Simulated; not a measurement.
**Field-gradient calculation of TiB2**

TiB2 (3 atoms in the cell), computed with DFT, PBE, plane-wave PAW, default files, scalar-relativistic, no spin polarisation.

The structure derives from an entry of the Crystallography Open Database. Figures and captions count atoms from 1; the log counts them from 0 in places.

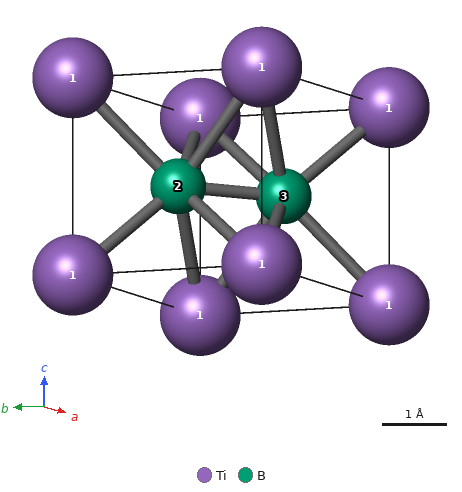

**Figure 1.** The structure as given in the input (ball-and-stick view of the cell of the calculation, seen at an oblique angle; atoms are numbered from 1 in the order of the input). Near neighbours in the crystal (not all of them lie inside the picture): Ti has 12 B at 2.38 Å; B has 3 B at 1.75 Å and 6 Ti at 2.38 Å.

**Input file**
```yaml
crystal:
  lattice:
    - [3.0292, 0.0, 0.0]
    - [-1.5146, 2.6233641531, 0.0]
    - [0.0, 0.0, 3.2284]
  atoms:
    - { symbol: Ti, position: [0.0, 0.0, 0.0] }
    - { symbol: B, position: [0.3333333333, 0.6666666667, 0.5] }
    - { symbol: B, position: [0.6666666667, 0.3333333333, 0.5] }
kpoints:
  mp_grid: { grid: [11, 11, 9] }
scf:
  occupations: { method: fermi_dirac, width: 0.05 }
hamiltonian:
  xc: pbe
  pseudopotentials: { kind: paw }
output:
  forces: true
  stress: true
  populations: true
  efg:
    quadrupole_moments_barn: { Ti: 0.247, B: 0.04059 }
    contact_densities: true
```

Hardware: 1 thread of Arm Neoverse V2, 112 GiB of memory available, shared host.

Launched with:
```bash
dft run input.yaml --threads 1 --pin off --max-ram 3072MiB --backend cpu --events-out ev --progress --plain --runs-dir out
```

**What the program printed**
```
Engine: dft, aarch64-unknown-linux-gnu
Pseudopotentials: kind: paw
Pseudopotential: Ti, paw, valence charge 12, recommended cutoff 420 eV (normal), Ti.paw
Pseudopotential: B, paw, valence charge 3, recommended cutoff 420 eV (normal), B.paw
Functional definition: PBE
  parameter kappa = 0.804
  parameter beta = 0.06672455060314922
  exchange = pbe_x(kappa = kappa, mu = beta*pi^2/3)
  correlation = pbe_c(beta = beta)
Crystal: 3 atoms, lattice volume = 25.655 Å³
Basis set: ecut = 420 eV, 503 PW (Γ), exchange–correlation on 48×48×48 points (8 copies of the dense FFT grid, shifted against one another)
Bands: 13, of which v1, the nominal top of the filled ones, is band 9 counted from 1 (8 counted from 0)
Symmetry: 24 space group operations
Space group: P6/mmm (ITA 191), of the structure as read, at distance tolerance 2.9e-5 Å
k-points: 80 of 1089
Non-local potential: Ti, projectors of the file, l = 0: 3, l = 1: 2, l = 2: 3, l = 3: 1
Non-local potential: B, projectors of the file, l = 0: 2, l = 1: 2, l = 2: 1
PAW form: soft (Blöchl's): semilocal exchange-correlation on the pseudo side does not see the compensation charge
PAW one-centre angular grid: Ti, 590 points (default); XC on 64 Gauss nodes
PAW one-centre angular grid: B, 110 points (default); XC on 64 Gauss nodes
Initial density: superposition of atomic densities (neutral atoms: chi_scale 0, normalization atom), corrected by the library's trained network
Initial wavefunctions: pseudopotential atomic-orbital guess
Functional: x = pbe(κ = 0.804, μ = 0.2195149727645171), c = pbe(β = 0.06672455060314922)
SCF iter   1: F=—  HF=-2814.695891 eV  |F-HF|=—  |Δ(HF+E_count)|=         —  Δρ=3.16e-3  dr2=2.07e-3  ethr=1.77e-3  ⟨swp⟩=4.4  Hψ=4929  notcnv=0
preconditioner: auto → none  [metal: Δε(μ)=0.037 eV  Ē_g=8.110 eV  σ=0.050 eV  W_gap=0.18  n_scr=8 (ndim 8)  ℏωp=23.2 eV  f_vac=0.000  D(μ)=0.34/eV (n_scr^D=0)  sad-step TF]
SCF iter   2: F=—  HF=-2814.695302 eV  |F-HF|=—  |Δ(HF+E_count)|=   5.88e-4  Δρ=1.72e-3  dr2=6.74e-4  ethr=1.15e-5  ⟨swp⟩=1.3  Hψ=1801  notcnv=0
SCF iter   3: F=—  HF=-2814.695168 eV  |F-HF|=—  |Δ(HF+E_count)|=   1.34e-4  Δρ=1.51e-4  dr2=5.73e-6  ethr=3.75e-6  ⟨swp⟩=2.7  Hψ=1556  notcnv=0
SCF iter   4: F=—  HF=-2814.695163 eV  |F-HF|=—  |Δ(HF+E_count)|=   5.04e-6  Δρ=3.71e-5  dr2=3.19e-7  ethr=3.18e-8  ⟨swp⟩=2.7  Hψ=1699  notcnv=0
iter 5 did not close the SCF: its close was put off for the readings that it lacked (scf_convergence_deferred on its scf_iter line)
SCF iter   5: F=-2814.695163 eV  HF=-2814.695163 eV  |F-HF|=2.64e-9  |Δ(HF+E_count)|=   7.85e-8  Δρ=5.78e-6  dr2=7.99e-9  ethr=1.77e-9  ⟨swp⟩=3.0  Hψ=1770  notcnv=0
SCF iter   6: F=-2814.695163 eV  HF=-2814.695163 eV  |F-HF|=3.37e-11  |Δ(HF+E_count)|=   1.47e-9  Δρ=5.75e-7  dr2=7.61e-11  ethr=4.44e-11  ⟨swp⟩=2.0  Hψ=3297  notcnv=0
SCF 1 converged in 6 iterations: F = -2814.695163 eV  dr2 = 7.61e-11
  greatest PAW one-centre occupation: 0.999 electrons in one spin orbital (limit 2), on the Ti atom at site 0 (counted from 0), in its partial waves of l = 0
SCF converged after 6 iterations
Free energy (F): -2814.695163 eV
Harris-Foulkes:  -2814.695163 eV  (|F-HF|=3.37e-11)
Internal energy: -2814.692420 eV  (E = F + TS)
E sigma→0 (E₀):  -2814.693792 eV
Entropy (-TS):   -0.002743 eV (-0.914 meV/atom)
Fermi energy:    15.142179 eV
--- Per-component energies (eV) ---
  E_band       = -93.690267
  E_kinetic    = 376.001089
  E_local      = -787.397117  (includes V_loc(G=0)·N_el)
  E_nonlocal   = 28.799270
  E_hartree    = 333.802803
  E_xc         = -165.110020
  E_vxc        = -202.813423  (∫ρ·V_xc dr)
  E_paw        = -1204.605626  (= ΣΔE_a)
  E_vpaw       = -175.885929  (= ΣTr[D̂ρ^β])
  E_aug_tail   = 0.000100  (compensation charges beyond the density's cutoff)
  E_ewald      = -1396.182920
  E_smearing   = -0.002743  (= −TS)
  E_closure    = 0.000000  (closes the sum)
  Σ components = -2814.695163   (vs F -2814.695163, Δ=0.00e0)
--- Forces (eV/Å), atoms counted from 1 ---
  atom   1  Ti    -0.00000000     0.00000000     0.00000000
  atom   2  B      0.00000000    -0.00000000     0.00000000
  atom   3  B     -0.00000000     0.00000000     0.00000000
  max |Σ_I F_I| component: 5.55e-17 eV/Å
--- Stress (GPa, compression-positive) ---
        0.570511       0.000000      -0.000000
        0.000000       0.570511      -0.000000
       -0.000000      -0.000000      -0.454663
  P = ⅓ Tr σ = 0.2288 GPa (2.288 kbar)
--- PAW observables at the nuclei: V_zz in 10²¹ V/m², potentials from the cell's mean, atoms counted from 1 ---
  atom   1  Ti V_zz =    +1.978511   η = 0.0000   by run symmetry: allowed   C_q = +11.8165 MHz
            electrostatic potential = -2532.973514 V   contact ρ = 56783.047663 e/Å³
  atom   2  B  V_zz =    +0.308420   η = 0.0000   by run symmetry: allowed   C_q = +0.3027 MHz
            electrostatic potential = -331.567902 V   contact ρ = 486.230606 e/Å³
  atom   3  B  V_zz =    +0.308420   η = 0.0000   by run symmetry: allowed   C_q = +0.3027 MHz
            electrostatic potential = -331.567902 V   contact ρ = 486.230606 e/Å³
--- Band table (eV; the first three rows and the last of 80) ---
  k-point 0: bands = ["-41.7552", "-18.1115", "-17.8018", "-17.8018", "1.6586", "12.5655", "12.5655", "12.8411", "13.0560", "17.0672", "17.0672", "18.8228", "18.8228"]
  k-point 1: bands = ["-41.7535", "-18.1353", "-17.8000", "-17.8000", "1.8219", "11.5023", "12.6954", "12.6954", "14.2262", "16.6766", "16.6766", "18.5410", "18.5410"]
  k-point 2: bands = ["-41.7492", "-18.1951", "-17.7952", "-17.7952", "2.2809", "10.0046", "13.0782", "13.0782", "15.3118", "15.9587", "15.9587", "17.7939", "17.7939"]
  k-point 79: bands = ["-41.6809", "-18.2010", "-18.0920", "-18.0149", "6.2215", "6.9944", "9.4619", "11.9830", "12.0195", "17.6699", "18.9930", "19.2110", "19.6956"]
--- Löwdin populations: 3 sites ---
  site symbol       q [e]
     0     Ti     11.1369
     1      B      3.4120
     2      B      3.4120
  spilling = 0.002171 (of n_electrons = 18.000000)
```

**File populations.tsv**
```
# site	symbol	l	j	q
# orbitals = lowdin
# n_electrons = 18.000000
# spilling = 0.002171
0	Ti	0_3S	-	1.857051
0	Ti	0_4S	-	0.385681
0	Ti	1_3P	-	5.987110
0	Ti	2_3D	-	2.907040
1	B	0_2S	-	0.719949
1	B	1_2P	-	2.692068
2	B	0_2S	-	0.719949
2	B	1_2P	-	2.692068
```

**Summary**

| quantity | value |
| --- | --- |
| outcome | converged |
| space group (tolerance 0.01 Å) | P6/mmm (191) |
| electrons treated | 18 |
| free energy | −2814.6952 eV |
| Fermi energy | 15.142 eV |
| pressure | 0.23 GPa |
| field gradient V_zz (10²¹ V/m²) | Ti 1.98, B 0.31, B 0.31 |
| largest force (length of the vector) | under 0.001 eV/Å |
| wall time | 3 s |
| peak memory | 0.35 GiB |
